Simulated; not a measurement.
CoO

```
CELL_PARAMETERS angstrom
1.60222 0.92504 5.13294
-1.60222 0.92504 5.13294
0.00000 -1.85008 5.13294
ATOMIC_POSITIONS crystal
Co 0.99949 0.99949 0.99949
Co 0.49949 0.49949 0.49949
O 0.37550 0.37550 0.37550
O 0.87553 0.87553 0.87553
```

Space group R3m; a structure from a database of computed crystals, not necessarily the ambient phase; computed pressure about 11 GPa in this cell; the SCF solution may not be the lowest one; Hubbard U of 3.32 eV on Co d only; the program warned that a lower state may break the symmetry and another magnetic order may lie lower; spin-polarised.

Theory: DFT r2SCAN+U, scalar-relativistic, plane waves, PAW.

**Predict the valence pseudo-density, electron localisation function and spin density between the atoms.**

Co–O (1.91 Å): the density is about 0.7 e/Å³ at the midpoint; the ELF peaks at about 0.85 in the valence shell of O, 0.6 Å from its nucleus, and is about 0.15 at the midpoint: no shared electron pair shows on this line.
Co–O (1.96 Å): ρ at the midpoint is about 0.61 e/Å³; the ELF peaks at about 0.85 in the valence shell of O, 0.6 Å from its nucleus, and is about 0.15 at the midpoint (no shared electron pair shows on this line).
The spin density sits on Co: +2.5 μB (×2) in one cell of 4 atoms, with smaller moments on other sites: O (up to +0.19 μB): parallel moments (a ferromagnetic arrangement) in this solution. The cell of the calculation (4 atoms) carries 6.0 μB of net spin moment.

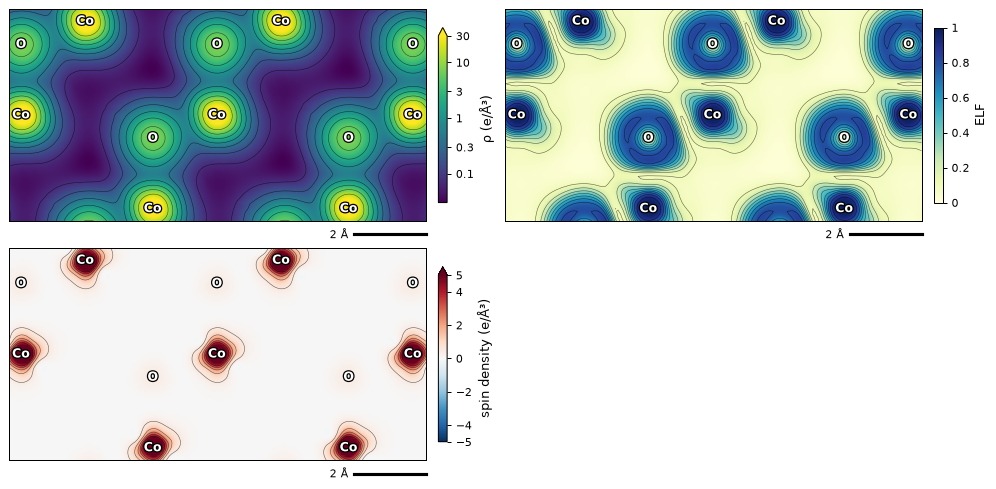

Computed valence pseudo-density, electron localisation function and spin density on the (011̄) plane of the calculation cell, in this order. 

Core electrons are frozen (PAW), and the valence fields are smoothed inside the atomic spheres.

The r2SCAN+U single point behind this (4 atoms in its input) needed 11 min of wall time on one thread of Intel Xeon at 2.5 GHz (Skylake/Cascade Lake), with a peak memory of 1.3 GiB. The command was `dft run input.yaml --threads 1 --pin off --max-ram 2560MiB --backend cpu --events-out ev --progress --plain --runs-dir out`. The host was shared, and the program was a development build.
